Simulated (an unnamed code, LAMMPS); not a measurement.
# Structural relaxation of aqueous Rb+ and F-, 0.8 mol of salt per kg of water, from a frame at 300 K (209 atoms)

How does aqueous Rb+ and F-, 0.8 mol of salt per kg of water, from a frame at 300 K (209 atoms) relax, and what do bonds, charges and levels look like afterwards?

Calculated with the unnamed code; Kohn-Sham DFT, LDA, PAW (set soft_2), plane waves.

## (1) The starting structure

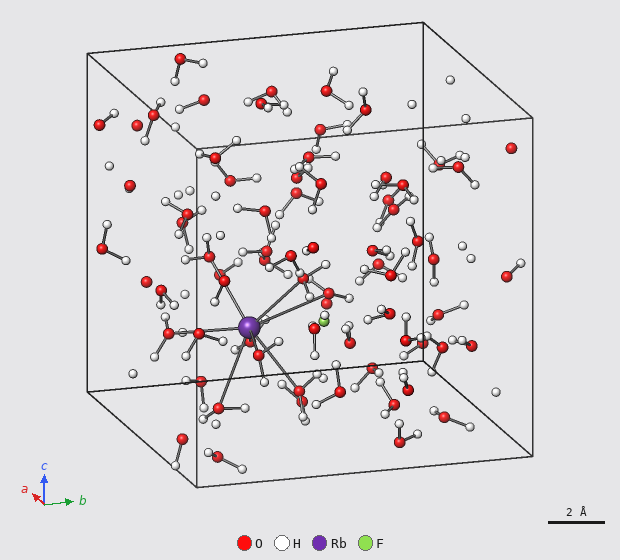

The cell as given, from a free direction (oxygen red, hydrogen white, rubidium purple, fluorine green). Bonds to atoms that aren't drawn are left out. Some periodic images of atoms are drawn too.

The cell holds 209 atoms: 69 O, 138 H, 1 Rb and 1 F. Cell: a = 12.792 Å, b = 12.792 Å, c = 12.792 Å, α = 90.0°, β = 90.0°, γ = 90.0°. 69 H2O, 1 Rb+, 1 F- placed at random, at 1.07 g/cm³; overlaps pushed apart, then 10 ps at 420 K with Joung-Cheatham ions (J. Phys. Chem. B 112, 9020 (2008)); SPC/E water (Berendsen, Grigera and Straatsma, J. Phys. Chem. 91, 6269 (1987)). Snapshot after 20 ps at 300 K and fixed volume.

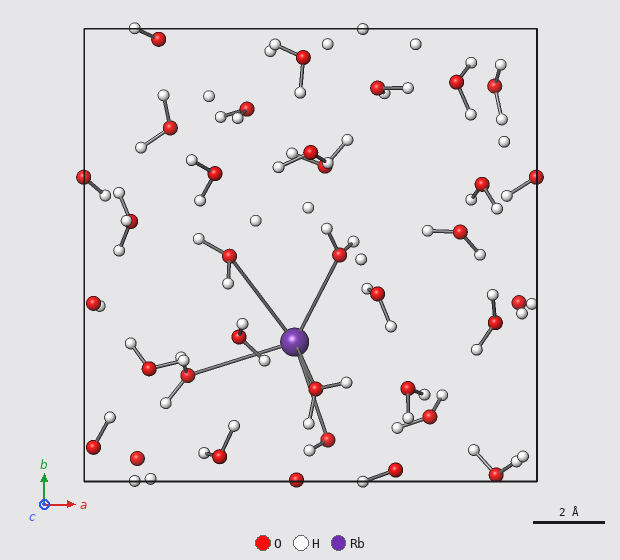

A slice 6 Å thick through the middle of the cell. Bonds to atoms that aren't drawn are left out.

Before any run, some limits are plain. The network of contacts between molecules at the start is that of the classical potential that made the cell. The functional has no dispersion term, which matters for the binding between molecules or layers, where LDA binds through overlap of densities alone. The density was typed from a rule of thumb and may lie off the real one at this temperature. Sampling is at Γ alone, for a cell whose shortest periodic width is 13 Å.

## (2) How the cell was made

A classical potential makes the cell.

This step: classical MD, Joung-Cheatham ions (J. Phys. Chem. B 112, 9020 (2008)); SPC/E water (Berendsen, Grigera and Straatsma, J. Phys. Chem. 91, 6269 (1987)) (LAMMPS 22 Jul 2025 - Update 4).

The input, in.lmp:

```
# aqueous Rb+ and F-, 0.8 mol of salt per kg of water
units real
atom_style full
boundary p p p
bond_style harmonic
angle_style harmonic
dihedral_style opls
improper_style harmonic
special_bonds lj 0 0 0.5 coul 0 0 0.75
read_data data.lmp
neigh_modify delay 0 every 1 check yes one 4000
comm_modify cutoff 12.0
timestep 0.5
thermo_style custom step time temp pe press density
thermo_modify norm yes
# push overlapping molecules apart
pair_style soft 2.6
pair_coeff * * 0.0
variable a equal ramp(1,60)
fix ad all adapt 1 pair soft a * * v_a
velocity all create 420 87748 mom yes dist gaussian
fix lim all nve/limit 0.03
fix lan all langevin 420 420 50 87749 zero yes
thermo 1000
run 3000 post no
unfix ad
pair_style lj/cut/coul/long 9.0
pair_modify mix arithmetic tail yes
pair_coeff 1 1 0.1553 3.1660   # O
pair_coeff 2 2 0.0000 1.0000   # H
pair_coeff 3 3 0.4451 3.0950   # Rb
pair_coeff 4 4 0.0074 4.0215   # F
kspace_style pppm 1.0e-4
thermo 100
# [... 17 lines left out ...]
compute msd all msd com yes
thermo 5000
fix md all nvt temp 300 300 100
run 20000 post no
print "== T300: mean square displacement over the hold $(c_msd[4]:%.2f) A^2"
unfix md
uncompute msd
write_dump all custom T300.dump id type xs ys zs modify sort id
```

The run is started by

```bash
lmp -in in.lmp -log none -nocite
```

What it wrote:

```text
LAMMPS (22 Jul 2025 - Update 4)
Reading data file ...
  orthogonal box = (0 0 0) to (12.79185 12.79185 12.79185)
  209 atoms
  orthogonal box = (0 0 0) to (12.79185 12.79185 12.79185)
  138 bonds
  69 angles
   Step          Time           Temp          PotEng         Press         Density
         0   0              420            0.24439649     9987.9123      1.0690011
      1000   500            424.59297      0.87635058     32722.37       1.0690011
      2000   1000           389.60381      0.87168361     33035.938      1.0690011
      3000   1500           421.99089      0.82004696     51765.053      1.0690011
PPPM initialization ...
  G vector (1/distance) = 0.30106077
  grid = 8 8 8
  estimated relative force accuracy = 7.052817e-05
   Step          Time           Temp          PotEng         Press         Density
      3000   1500           421.99089      1.2460685      51802.893      1.0690011
[... 13 lines left out ...]
      2000   1000           370.436       -3.9793736      5896.1796      1.0690011
   Step          Time           Temp          PotEng         Press         Density
      2000   1000           554.3215      -4.4821847      5869.5125      1.0690011
[... 5 lines left out ...]
   Step          Time           Temp          PotEng         Press         Density
[... 4 lines left out ...]
   Step          Time           Temp          PotEng         Press         Density
[... 2 lines left out ...]
     25000   24000          292.36581     -4.7022849     -1853.2387      1.0690011
     30000   29000          281.86933     -4.730344       2907.1639      1.0690011
     35000   34000          273.68162     -4.7834288     -573.34042      1.0690011
     37000   36000          311.45043     -4.7493619     -760.02913      1.0690011
== T300: mean square displacement over the hold 20.36 A^2
```

The input also reads data.lmp (atoms, bonds and types; not printed here).

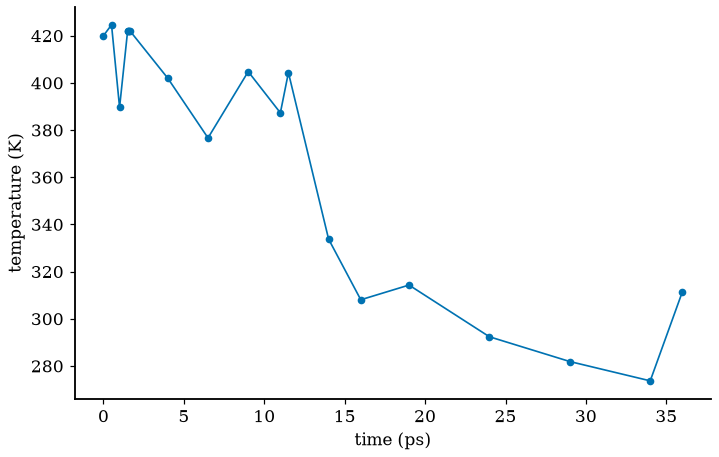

Temperature, plotted against time.

## (3) Single point at the start

A single point comes first, to see the forces before anything moves.

The input, input.yaml:

```yaml
crystal:
  lattice:
    - [12.79185, 0.0, 0.0]
    - [0.0, 12.79185, 0.0]
    - [0.0, 0.0, 12.79185]
  atoms:
    - { symbol: O, position: [0.29895, 0.05464, 0.693] }
    - { symbol: H, position: [0.26471, 0.0629, 0.62321] }
    - { symbol: H, position: [0.33071, 0.1227, 0.71466] }
    - { symbol: O, position: [0.99846, 0.67224, 0.36519] }
    - { symbol: H, position: [0.93337, 0.63092, 0.37815] }
    - { symbol: H, position: [0.04614, 0.63173, 0.31831] }
    - { symbol: O, position: [0.28854, 0.68017, 0.67723] }
    - { symbol: H, position: [0.23706, 0.7099, 0.728] }
    - { symbol: H, position: [0.25569, 0.62064, 0.63865] }
    - { symbol: O, position: [0.90799, 0.91848, 0.09337] }
    - { symbol: H, position: [0.95606, 0.97921, 0.08275] }
    - { symbol: H, position: [0.88902, 0.91319, 0.16902] }
    - { symbol: O, position: [0.59992, 0.4185, 0.9619] }
    - { symbol: H, position: [0.59595, 0.46373, 0.89827] }
    - { symbol: H, position: [0.58642, 0.34414, 0.94191] }
    - { symbol: O, position: [0.90983, 0.01444, 0.44707] }
    - { symbol: H, position: [0.8605, 0.0694, 0.42145] }
    - { symbol: H, position: [0.95503, 0.04424, 0.50347] }
    - { symbol: O, position: [0.648, 0.86906, 0.46447] }
    - { symbol: H, position: [0.66322, 0.85754, 0.38866] }
    - { symbol: H, position: [0.71499, 0.86916, 0.50477] }
    - { symbol: O, position: [0.55461, 0.20248, 0.96943] }
    - { symbol: H, position: [0.54761, 0.12678, 0.95124] }
    - { symbol: H, position: [0.50268, 0.22087, 0.02489] }
    - { symbol: O, position: [0.36429, 0.41625, 0.77365] }
    - { symbol: H, position: [0.42174, 0.46863, 0.78183] }
    - { symbol: H, position: [0.31156, 0.42633, 0.83047] }
    - { symbol: O, position: [0.34169, 0.31927, 0.5719] }
    - { symbol: H, position: [0.39818, 0.26688, 0.55869] }
    - { symbol: H, position: [0.34933, 0.34817, 0.64414] }
    - { symbol: O, position: [0.90662, 0.8735, 0.29054] }
    - { symbol: H, position: [0.91997, 0.92074, 0.35137] }
    [... 171 atom lines left out ...]
    - { symbol: H, position: [0.1793, 0.31241, 0.22571] }
    - { symbol: O, position: [0.35941, 0.82261, 0.49725] }
    - { symbol: H, position: [0.30122, 0.80523, 0.44803] }
    - { symbol: H, position: [0.33879, 0.80277, 0.57001] }
    - { symbol: Rb, position: [0.4646, 0.30785, 0.31334] }
    - { symbol: F, position: [0.6636, 0.595, 0.24936] }
kpoints:
  mp_grid: { grid: [1, 1, 1] }
hamiltonian:
  xc: lda
scf:
  occupations: { method: fermi_dirac, width: 0.05 }
output:
  forces: true
  stress: true
  populations: true
  dos:
    method: { smearing: { sigma: 0.1 } }
    de: 0.1
    projected: { site_lists: { F: [F], H: [H], O: [O], Rb: [Rb] } }
  eigenvalues: true
```

The run is started by

```bash
dft run input.yaml --threads 4 --pin off --max-ram 8192MiB --backend cpu --events-out ev --progress --plain --runs-dir out
```

What it wrote:

```text
Engine: dft, aarch64-unknown-linux-gnu
Pseudopotentials: kind: paw
Pseudopotential: O, paw, valence charge 6, recommended cutoff 420 eV (normal), O.paw
Pseudopotential: H, paw, valence charge 1, recommended cutoff 420 eV (normal), H.paw
Pseudopotential: Rb, paw, valence charge 9, recommended cutoff 420 eV (normal), Rb.paw
Pseudopotential: F, paw, valence charge 7, recommended cutoff 420 eV (normal), F.paw
[... 3 lines on functional and potentials left out ...]
Crystal: 209 atoms, lattice volume = 2093.149 Å³
Basis set: ecut = 420 eV, 40747 PW (Γ)
Bands: 493, of which v1, the nominal top of the filled ones, is band 284 counted from 1 (283 counted from 0)
Symmetry: 1 space group operations
Space group: P1 (ITA 1), of the structure as read, at distance tolerance 1.3e-4 Å
k-points: 1
[... 12 lines on functional and potentials left out ...]
Initial density: superposition of atomic densities (neutral atoms: chi_scale 0, normalization atom), corrected by the library's trained network
Initial wavefunctions: pseudopotential atomic-orbital guess
Functional: x = slater, c = lda
SCF iter   1: F=—  HF=-44462.265696 eV  |F-HF|=—  |Δ(HF+E_count)|=         —  Δρ=7.95e-3  dr2=9.29e-1  ethr=1.77e-3  ⟨swp⟩=5.0  Hψ=2049  notcnv=0  defer=168
preconditioner: auto → Resta (q_TF=auto, 2.195 Å⁻¹)  ε∞=2.2  [insulator: Δε(μ)=3.810 eV  Ē_g=17.344 eV  σ=0.050 eV  W_gap=1.00  n_scr=364 (ndim 8)  ℏωp=19.3 eV  f_vac=0.272  D(μ)=0.00/eV (n_scr^D=0)  ε∞_Penn≈2.2]
SCF iter   2: F=—  HF=-44462.016795 eV  |F-HF|=—  |Δ(HF+E_count)|=   2.49e-1  Δρ=3.94e-3  dr2=1.73e-1  ethr=1.64e-4  ⟨swp⟩=2.0  Hψ=857  notcnv=0  defer=202
SCF iter   3: F=—  HF=-44461.966056 eV  |F-HF|=—  |Δ(HF+E_count)|=   5.07e-2  Δρ=1.40e-3  dr2=4.15e-2  ethr=3.05e-5  ⟨swp⟩=2.0  Hψ=516  notcnv=0  defer=202
SCF iter   4: F=—  HF=-44461.954954 eV  |F-HF|=—  |Δ(HF+E_count)|=   1.11e-2  Δρ=2.97e-4  dr2=1.60e-3  ethr=7.31e-6  ⟨swp⟩=2.0  Hψ=574  notcnv=0  defer=202
SCF iter   5: F=—  HF=-44461.955346 eV  |F-HF|=—  |Δ(HF+E_count)|=   3.91e-4  Δρ=2.35e-4  dr2=8.30e-4  ethr=2.82e-7  ⟨swp⟩=3.0  Hψ=637  notcnv=0  defer=202
SCF iter   6: F=—  HF=-44461.955292 eV  |F-HF|=—  |Δ(HF+E_count)|=   5.34e-5  Δρ=4.03e-5  dr2=3.07e-5  ethr=1.46e-7  ⟨swp⟩=3.0  Hψ=620  notcnv=0  defer=202
SCF iter   7: F=—  HF=-44461.955689 eV  |F-HF|=—  |Δ(HF+E_count)|=   3.97e-4  Δρ=2.01e-5  dr2=6.69e-6  ethr=5.41e-9  ⟨swp⟩=2.0  Hψ=775  notcnv=0  defer=202
SCF iter   8: F=—  HF=-44461.955690 eV  |F-HF|=—  |Δ(HF+E_count)|=   1.43e-6  Δρ=7.33e-6  dr2=8.71e-7  ethr=1.18e-9  ⟨swp⟩=2.0  Hψ=574  notcnv=0  defer=202
SCF iter   9: F=-44461.955691 eV  HF=-44461.955691 eV  |F-HF|=8.96e-8  |Δ(HF+E_count)|=   2.50e-7  Δρ=1.69e-6  dr2=6.62e-8  ethr=1.76e-11  ⟨swp⟩=14.0  Hψ=3611  notcnv=0
SCF 1 converged in 9 iterations: F = -44461.955691 eV  dr2 = 6.62e-8
  greatest PAW one-centre occupation: 0.973 electrons in one spin orbital (limit 2), on the Rb atom at site 207 (counted from 0), in its partial waves of l = 0
SCF converged after 9 iterations
Free energy (F): -44461.955691 eV
Harris-Foulkes:  -44461.955691 eV  (|F-HF|=8.96e-8)
Internal energy: -44461.955691 eV  (E = F + TS)
E sigma→0 (E₀):  -44461.955691 eV
Fermi energy:    -0.403767 eV
--- Per-component energies (eV) ---
  E_band       = -5525.864061
  E_kinetic    = 14201.954450
  E_local      = -45182.778212  (includes V_loc(G=0)·N_el)
  E_nonlocal   = 3938.555445
  E_hartree    = 16204.745106
  E_xc         = -6312.677833
  E_vxc        = -8111.619334  (∫ρ·V_xc dr)
  E_paw        = -12974.824165  (= ΣΔE_a)
  E_vpaw       = -2781.496309  (= ΣTr[D̂ρ^β])
  E_aug_tail   = 0.025856  (compensation charges beyond the density's cutoff)
  E_ewald      = -14344.028432
  E_core_change = 7.072093  (= ΣΔE_core)
  E_smearing   = -0.000000  (= −TS)
  E_closure    = -0.000000  (closes the sum)
  Σ components = -44461.955691   (vs F -44461.955691, Δ=0.00e0)
--- Forces (eV/Å), atoms counted from 1 ---
  atom   1  O     -0.50846423    -0.80522214    -0.93038676
  atom   2  H      0.39311739    -0.12514810     0.80855004
  atom   3  H     -0.02049143     0.67998992     0.24012457
  atom   4  O      0.03906193     0.54105961     0.32057378
  atom   5  H      0.20120585     0.15008143    -0.13091256
  atom   6  H     -0.08095360    -0.27173738    -0.24410026
  atom   7  O     -0.08815833    -0.11982710    -0.13422427
  atom   8  H      0.13261109    -0.21955831    -0.21838281
  atom   9  H      0.08220624     0.75394345     0.50436992
  atom  10  O     -0.37956099    -0.79052208    -0.42429640
  atom  11  H     -0.07140892     0.14029771     0.04758732
  atom  12  H      0.56461579    -0.00556812    -0.03862307
  atom  13  O     -0.00714132     0.12795997     0.19754664
  atom  14  H     -0.22518023    -0.47187295    -0.26893938
[...]
atom 208  Rb     0.00572706    -0.18030554    -0.01281770
  atom 209  F     -0.27522985    -0.29367263     0.05923078
  max |Σ_I F_I| component: 2.99e-4 eV/Å
--- Stress (GPa, compression-positive) ---
       -3.551902       0.009084      -0.102203
        0.009084      -3.397609      -0.178689
       -0.102203      -0.178689      -3.679219
  P = ⅓ Tr σ = -3.5429 GPa (-35.429 kbar)
--- Band table (eV) ---
  k-point 0: bands = ["-26.0238", "-24.0458", "-21.6494", "-21.5667", [... 477 levels ...], "10.5803", "10.6130", "10.6392", "10.6636", "10.7143", "10.7340", "10.7596", "10.7779", "10.7958", "10.8111", "10.8278", "10.8828"]
--- Löwdin populations: 209 sites ---
  site symbol       q [e]
     0      O      6.6868
     1      H      0.6003
     2      H      0.6182
[...]
208      F      7.5412
  spilling = 0.010321 (of n_electrons = 568.000000)
```

Wall time 48 s (4 threads of Arm Neoverse V1, shared host); peak memory 2.8 GiB.

Numbers from this run:

```
free energy                                      : -44461.9557 eV
free energy per atom                             : -212.7366 eV/atom
SCF cycles                                       : 9
pressure                                         : -3.543 GPa
r.m.s. force component                           : 0.4141 eV/Å
longest force                                    : 1.762 eV/Å
Fermi energy                                     : -0.4038 eV
gap (highest filled to lowest empty level) : 3.829 eV
spilling of the projection                       : 0.01032
```

The r.m.s. force component of 0.41 eV/Å and the pressure of -3.5 GPa set the starting point.

Neighbours are counted within 1.21 Å (H-O), 3.35 Å (O-Rb).

Length of the force by element and coordination:

| element | coordination | atoms | mean length of the force (eV/Å) | spread | least | most |
| --- | --- | --- | --- | --- | --- | --- |
| F | all | 1 | 0.407 | 0 | 0.407 | 0.407 |
| H | all | 138 | 0.643 | 0.298 | 0.116 | 1.34 |
| O | all | 69 | 0.680 | 0.293 | 0.178 | 1.76 |
| O | 2 | 62 | 0.680 | 0.304 | 0.178 | 1.76 |
| O | 3 | 7 | 0.686 | 0.176 | 0.491 | 1.01 |
| Rb | all | 1 | 0.181 | 0 | 0.181 | 0.181 |

(Part 1 of 3 ends here.)

[Logs are printed without paths, hosts, clocks, repeated set-up lines and the standing remarks that a program may print on its own settings, such as how far it seeks lower states.]

[Hosts, paths, dates, database ids (printed as entryN), source tags and the programs' standing remarks are cut or masked in the printed files.]
